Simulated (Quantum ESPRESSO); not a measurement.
**Relaxation of cell and atoms of CdRh₃ (part 1 of 2)**

The run: relaxation of cell and atoms of CdRh₃ (4 atoms in the cell). Method and program: Kohn-Sham DFT of a periodic cell, PBEsol with D3, SG15 PBE 1.2, no spin polarisation (Quantum ESPRESSO 7.5).

The structure was made by swapping elements on the sites of another compound; it need not be a known phase.

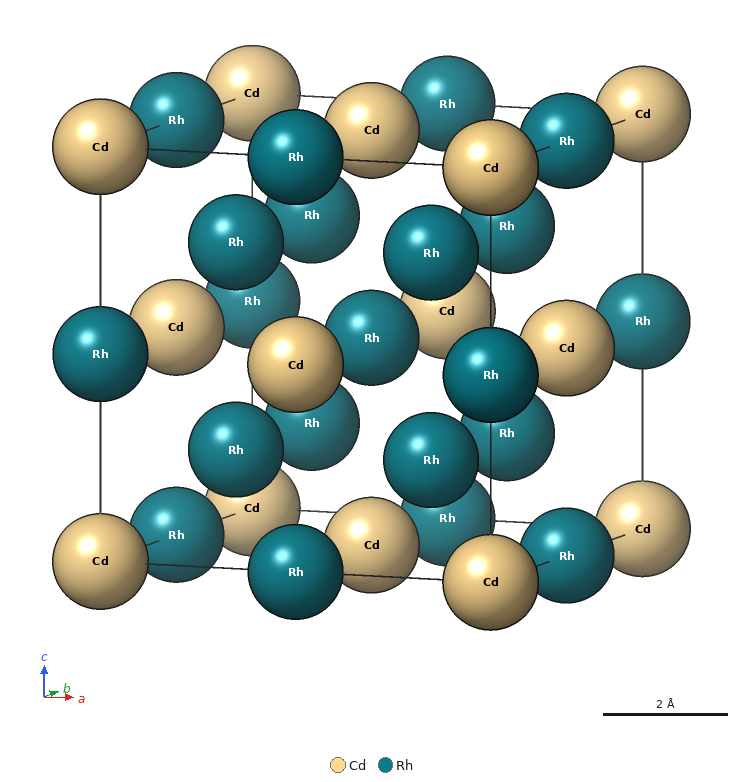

The structure (spheres-only view of the cell 4 times as large as that of the calculation, set on its symmetry axes, seen slightly off an axis). An atom can appear more than once, as a periodic image.

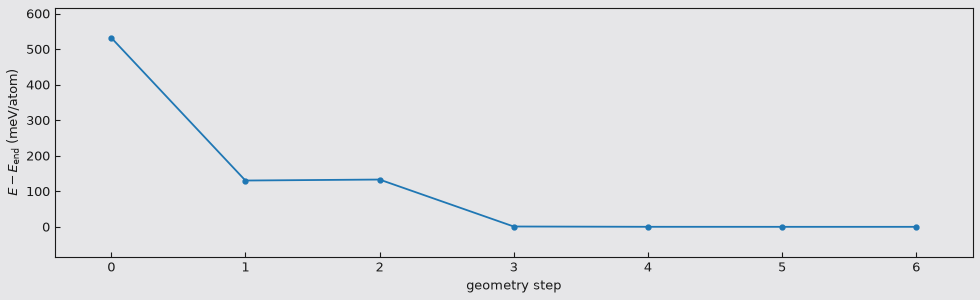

Progress of the relaxation, step by step (steps are counted from 0).

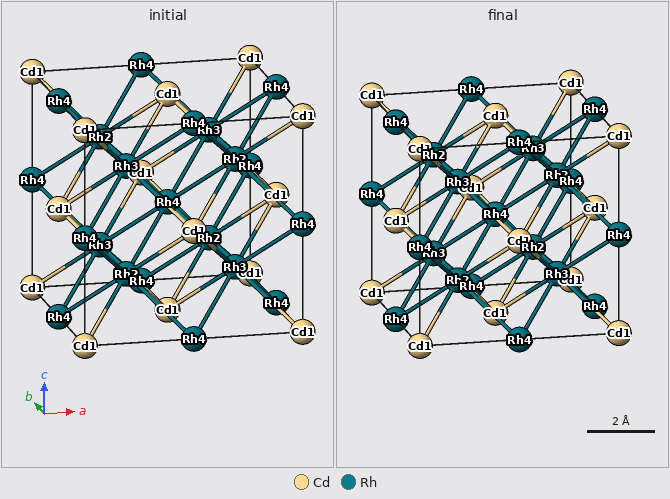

Before (left) and after (right) the relaxation, at one scale (ball-and-stick view of the cell 4 times as large as that of the calculation, set on its symmetry axes, seen slightly off an axis). The energy falls by 532 meV per atom in 6 geometry steps. All forces vanish by symmetry, so only the cell relaxes. The atoms keep their places relative to the cell (all moves are under 0.005 Å). Cell: a = b = c 6.754 → 6.171 Å (−8.6 %). Volume −23.7 %. Distances before and after: Cd1–Rh2 2.925 → 2.672 Å, Rh2–Rh4 2.925 → 2.672 Å. The space group stays Fm-3m (No. 225). (Atoms are counted from 1 in the order of the input.)

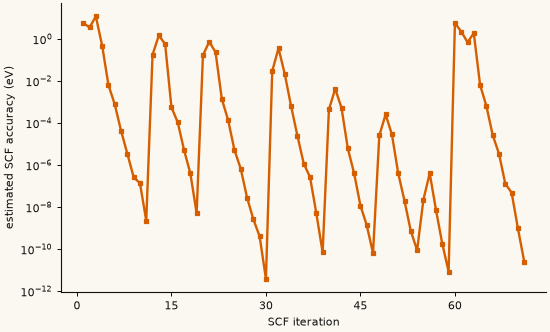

Convergence of the self-consistent field: estimated SCF accuracy against the iteration. The field takes 71 iterations in all.

The input and output of the run follow.

## The input
```
&CONTROL
  calculation = 'vc-relax'
  prefix = 'pwscf'
  outdir = './tmp'
  pseudo_dir = './pseudo'
  tprnfor = .true.
  tstress = .true.
  disk_io = 'low'
  nstep = 40
  forc_conv_thr = 0.0004
  etot_conv_thr = 1d-05
/
&SYSTEM
  ibrav = 0
  nat = 4
  ntyp = 2
  ecutwfc = 70
  nbnd = 47
  input_dft = 'pbesol'
  occupations = 'smearing'
  smearing = 'mv'
  degauss = 0.00999582
  vdw_corr = 'grimme-d3'
  dftd3_version = 3
/
&ELECTRONS
  conv_thr = 8d-10
  electron_maxstep = 120
  mixing_beta = 0.5
/
&IONS
  ion_dynamics = 'bfgs'
/
&CELL
  cell_dynamics = 'bfgs'
  press = 0
  press_conv_thr = 0.3
/
ATOMIC_SPECIES
Cd   112.4140 Cd_ONCV_PBE-1.2.upf
Rh   102.9055 Rh_ONCV_PBE-1.2.upf
CELL_PARAMETERS angstrom
   0.0000000000    3.3770157300    3.3770157300
   3.3770157300    0.0000000000    3.3770157300
   3.3770157300    3.3770157300    0.0000000000
ATOMIC_POSITIONS crystal
Cd     0.0000000000    0.0000000000    0.0000000000
Rh     0.2500000000    0.2500000000    0.2500000000
Rh     0.7500000000    0.7500000000    0.7500000000
Rh     0.5000000000    0.5000000000    0.5000000000
K_POINTS automatic
4 4 4 0 0 0
```

Command:
```bash
OMP_NUM_THREADS=1 pw.x -in pw.in > pw.out
```

## Output
```
This program is part of the open-source Quantum ESPRESSO suite
     for quantum simulation of materials; please cite
         "P. Giannozzi et al., J. Phys.:Condens. Matter 21 395502 (2009);
         "P. Giannozzi et al., J. Phys.:Condens. Matter 29 465901 (2017);
         "P. Giannozzi et al., J. Chem. Phys. 152 154105 (2020);
          URL
     in publications or presentations arising from this work. More details at

     IMPORTANT: XC functional enforced from input :
     Exchange-correlation= PBESOL
                           (   1   4  10   8   0   0   0)
     Any further DFT definition will be discarded
     Please, verify this is what you really want

     Message from routine setup:
     using ibrav=0 with symmetry is DISCOURAGED, use correct ibrav instead

     G-vector sticks info
     --------------------
     sticks:   dense  smooth     PW     G-vecs:    dense   smooth      PW
     Sum        1573    1573    439                41049    41049    6231

     Using Slab Decomposition

     bravais-lattice index     =            0
     lattice parameter (alat)  =       9.0250  a.u.
     unit-cell volume          =     519.7875 (a.u.)^3
     number of atoms/cell      =            4
     number of atomic types    =            2
     number of electrons       =        71.00
     number of Kohn-Sham states=           47
     kinetic-energy cutoff     =      70.0000  Ry
     charge density cutoff     =     280.0000  Ry
     scf convergence threshold =      8.0E-10
     mixing beta               =       0.5000
     number of iterations used =            8  plain     mixing
     energy convergence thresh.=      1.0E-05
     force convergence thresh. =      4.0E-04
     press convergence thresh. =      3.0E-01
     Exchange-correlation= PBESOL
                           (   1   4  10   8   0   0   0)
     nstep                     =           40

     celldm(1)=   9.024995  celldm(2)=   0.000000  celldm(3)=   0.000000
     celldm(4)=   0.000000  celldm(5)=   0.000000  celldm(6)=   0.000000

     crystal axes: (cart. coord. in units of alat)
               a(1) = (   0.000000   0.707107   0.707107 )
               a(2) = (   0.707107   0.000000   0.707107 )
               a(3) = (   0.707107   0.707107   0.000000 )

     reciprocal axes: (cart. coord. in units 2 pi/alat)
               b(1) = ( -0.707107  0.707107  0.707107 )
               b(2) = (  0.707107 -0.707107  0.707107 )
               b(3) = (  0.707107  0.707107 -0.707107 )

     PseudoPot. # 1 for Cd read from file:
     Cd_ONCV_PBE-1.2.upf
     Pseudo is Norm-conserving, Zval = 20.0
     Generated using ONCVPSP code by D. R. Hamann
     Using radial grid of  602 points,  6 beta functions with:
                l(1) =   0
                l(2) =   0
                l(3) =   1
                l(4) =   1
                l(5) =   2
                l(6) =   2

     PseudoPot. # 2 for Rh read from file:
     Rh_ONCV_PBE-1.2.upf
     Pseudo is Norm-conserving, Zval = 17.0
     Generated using ONCVPSP code by D. R. Hamann
     Using radial grid of  602 points,  6 beta functions with:
                l(1) =   0
                l(2) =   0
                l(3) =   1
                l(4) =   1
                l(5) =   2
                l(6) =   2

     atomic species   valence    mass     pseudopotential
     Cd               20.00   112.41400     Cd( 1.00)
     Rh               17.00   102.90550     Rh( 1.00)

     48 Sym. Ops., with inversion, found

   Cartesian axes

     site n.     atom                  positions (alat units)
         1        Cd     tau(   1) = (   0.0000000   0.0000000   0.0000000  )
         2        Rh     tau(   2) = (   0.3535534   0.3535534   0.3535534  )
         3        Rh     tau(   3) = (   1.0606602   1.0606602   1.0606602  )
         4        Rh     tau(   4) = (   0.7071068   0.7071068   0.7071068  )

     --------------------------------------------
     DFT-D3 Dispersion Correction (3-body terms):
     --------------------------------------------
       Reference C6 values for interpolation:

         atom   Coordination number   C6
         Rh         0.000          1427.89
         Rh         1.900           664.49
         Rh         2.970           489.32
         Cd         0.000           936.38
         Cd         1.954           526.90

       Values used:

         atom   Coordination number  R0_AB[au]  C6      C8
         Cd         7.800            3.271    526.90  49267.81
         Rh         6.537            3.210    489.32  46978.60
         Rh         6.537            3.210    489.32  46978.60
         Rh         6.526            3.210    489.32  46978.60

         Molecular C6 ( Ry / a.u.^6 ) =      7974.75

     number of k points=     8  Marzari-Vanderbilt smearing, width (Ry)=  0.0100
                       cart. coord. in units 2pi/alat
        k(    1) = (   0.0000000   0.0000000   0.0000000), wk =   0.0312500
        k(    2) = (   0.1767767   0.1767767  -0.1767767), wk =   0.2500000
        k(    3) = (  -0.3535534  -0.3535534   0.3535534), wk =   0.1250000
        k(    4) = (   0.3535534   0.0000000   0.0000000), wk =   0.1875000
        k(    5) = (  -0.1767767  -0.5303301   0.5303301), wk =   0.7500000
        k(    6) = (   0.0000000  -0.3535534   0.3535534), wk =   0.3750000
        k(    7) = (  -0.7071068   0.0000000   0.0000000), wk =   0.0937500
        k(    8) = (  -0.7071068   0.3535534   0.0000000), wk =   0.1875000

     Dense  grid:    41049 G-vectors     FFT dimensions: (  50,  50,  50)

     Initial potential from superposition of free atoms

     starting charge      70.8099, renormalised to      71.0000
     Starting wfcs are random

     Self-consistent Calculation

     iteration #  1     ecut=    70.00 Ry     beta= 0.50
     Davidson diagonalization with overlap
     ethr =  1.00E-02,  avg # of iterations =  8.6

     Threshold (ethr) on eigenvalues was too large:
     Diagonalizing with lowered threshold

     Davidson diagonalization with overlap
     ethr =  6.14E-04,  avg # of iterations =  1.5

     total energy              =    -961.12254939 Ry
     estimated scf accuracy    <       0.43108235 Ry

     iteration #  2     ecut=    70.00 Ry     beta= 0.50
     Davidson diagonalization with overlap
     ethr =  6.07E-04,  avg # of iterations =  2.4

     total energy              =    -961.23491612 Ry
     estimated scf accuracy    <       0.26610965 Ry

     iteration #  3     ecut=    70.00 Ry     beta= 0.50
     Davidson diagonalization with overlap
     ethr =  3.75E-04,  avg # of iterations =  2.2

     total energy              =    -961.23748644 Ry
     estimated scf accuracy    <       0.85769639 Ry

     iteration #  4     ecut=    70.00 Ry     beta= 0.50
     Davidson diagonalization with overlap
     ethr =  3.75E-04,  avg # of iterations =  1.1

     total energy              =    -961.29026669 Ry
     estimated scf accuracy    <       0.03582613 Ry

     iteration #  5     ecut=    70.00 Ry     beta= 0.50
     Davidson diagonalization with overlap
     ethr =  5.05E-05,  avg # of iterations =  3.2

     total energy              =    -961.29211974 Ry
     estimated scf accuracy    <       0.00047458 Ry

     iteration #  6     ecut=    70.00 Ry     beta= 0.50
     Davidson diagonalization with overlap
     ethr =  6.68E-07,  avg # of iterations =  4.9

     total energy              =    -961.29216639 Ry
     estimated scf accuracy    <       0.00005783 Ry
```

Timing: the PBEsol+D3 cell relaxation behind this (4 atoms in its input) took 4.9 min on one thread of Intel Xeon Platinum 8488C (Sapphire Rapids). The host was shared with other jobs, which can slow a run.
